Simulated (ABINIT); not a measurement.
Two runs on BN (P6_3mc).

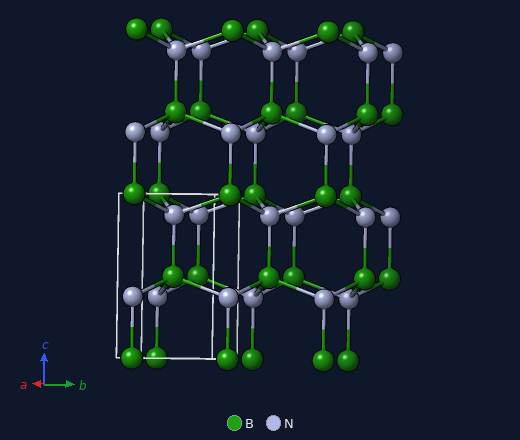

The structure (boron green, nitrogen light blue). 2×3×2 cells are drawn. Some periodic images of atoms are drawn too.

The database entry behind the starting cell has ideal inner coordinates that were not refined, so it need not match the best structure at ambient conditions.

```xyz
4
Lattice="2.5360 0.0000 0.0000 -1.2680 2.1962 0.0000 0.0000 0.0000 4.1990" Properties=species:S:1:pos:R:3 pbc="T T T"
B     1.2680    0.7321    0.0000
B     0.0000    1.4642    2.0995
N     1.2680    0.7321    1.5746
N     0.0000    1.4642    3.6741
```

The cell and positions come from the Crystallography Open Database and are kept as given unless a step says otherwise. This is not the form that BN usually takes at ambient conditions.

The first (ABINIT, G0W0 on PBEsol, norm-conserving files, 3×3×2 mesh, 17 bands, screening to 87.1 eV, Godby-Needs plasmon pole) moved the gap on the mesh from 5.04 eV to 6.88 eV.

What gap does the second give (ABINIT, self-consistent COHSEX on PBEsol, norm-conserving files, 3×3×2 mesh, 17 bands, screening to 87.1 eV, static, carried to self-consistency)?

7.54 eV, that is +0.67 eV from the first. The static self-energy lacks the factor Z, and iterating it weakens the screening, so it overshoots.

The 3×3×2 mesh is coarse for this cell, which bears on the long-range parts of exchange and screening.

In the updated screening the q = 0 part is built from Kohn-Sham bands under a rigid shift, the other q from the quasiparticle levels.

Wall times in the study that this comes from, which may hold more runs than are used here (ABINIT, PBEsol, BN, 4 atoms, cutoff 36 Ha), all on 4 MPI ranks of Arm Neoverse V2, shared host:

| run | k-mesh | bands | screening cutoff | frequencies | runs | wall time |
| --- | --- | --- | --- | --- | --- | --- |
| SCF | 9×9×6 | – | – | – | 1 | 8 s |
| states at fixed density | 3×3×2 | 21 | – | – | 1 | 2.4 s |
| screening | 3×3×2 | 17 | 3.2 Ha | plasmon pole | 1 | 1.9 s |
| G0W0 self-energy | 3×3×2 | 17 | 3.2 Ha | plasmon pole | 1 | 1.8 s |
| self-consistent COHSEX self-energy, one cycle | 3×3×2 | 17 | 3.2 Ha | – | 3 | 4.2 s each |
| screening, one cycle | 3×3×2 | 17 | 3.2 Ha | – | 4 | 1.7 to 1.8 s each |

Each time is that of one step. Some steps read the files of earlier runs, which need not all be listed here.

[Paths, hosts, dates, memory and timing lines, banners, echoed tables and standing remarks are left out of the program output.]

[Logs are printed without paths, hosts, clocks, repeated set-up lines and the standing remarks that a program may print on its own settings, such as how far it seeks lower states.]

[Runs of the session that timed out or met a known fault of the program may be left out.]

[Hosts, paths, dates, database ids (printed as entryN), source tags and the programs' standing remarks are cut or masked in the printed files.]

[G0W0 gaps are taken among the corrected bands and points alone; a level outside them can change the order at an edge.]

[Where the unnamed code stands beside ABINIT at settings called matched, ABINIT's density can come from a denser mesh and the files from another edition; pairs whose starting gaps differed by over 0.03 eV were left out, so agreement reads better than it is.]
